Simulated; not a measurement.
# Nuclear frequencies near Cd⁺ on a K site in KCaF₃

An unpaired electron shifts the frequencies at which nearby nuclei flip to |ν ± A/2|, with ν the Larmor frequency and A the hyperfine coupling. The lines are drawn for couplings from density-functional theory, for Cd⁺ on a K site in KCaF₃ at 338.8 mT and for the field along each principal axis of each nucleus. A dotted line marks the bare Larmor frequency where the scale includes it. Not all nuclei near the centre are drawn. The functional is PBE. Atoms that lie as near to a neighbouring centre as to this one are left out, among them all K and Ca atoms, whose nuclei therefore don't show.

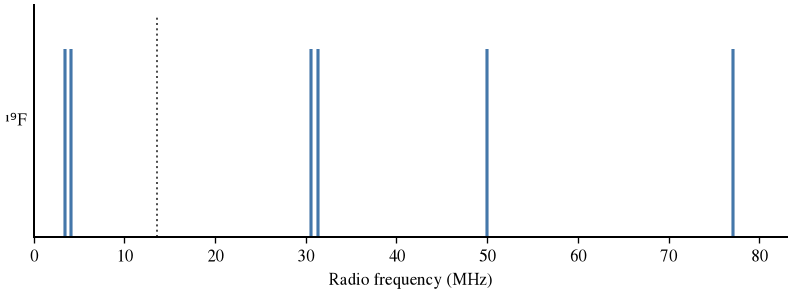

For ¹⁹F the nuclear Larmor frequency at this field is 13.58 MHz. The largest principal coupling among those drawn, 127 MHz, gives lines at 50.00 and 77.16 MHz, which lie on both sides of half the coupling and differ by twice the Larmor frequency.

Unless a measurement is named, the values are calculated.

Wall times in the study that this comes from, which may hold more runs than are used here (K3Ca4CdF12, 20 atoms, k-mesh 2×2×2), on shared hosts:

| program | run | level | cutoff | hardware | wall time |
| --- | --- | --- | --- | --- | --- |
| unnamed code | relaxation of atoms | PBE, spin-polarised | 420 eV | 4 threads of Arm Neoverse V2 | 6.1 s |
| unnamed code | SCF | PBE, spin-polarised | 420 eV | 4 threads of Arm Neoverse V2 | 5.5 s |
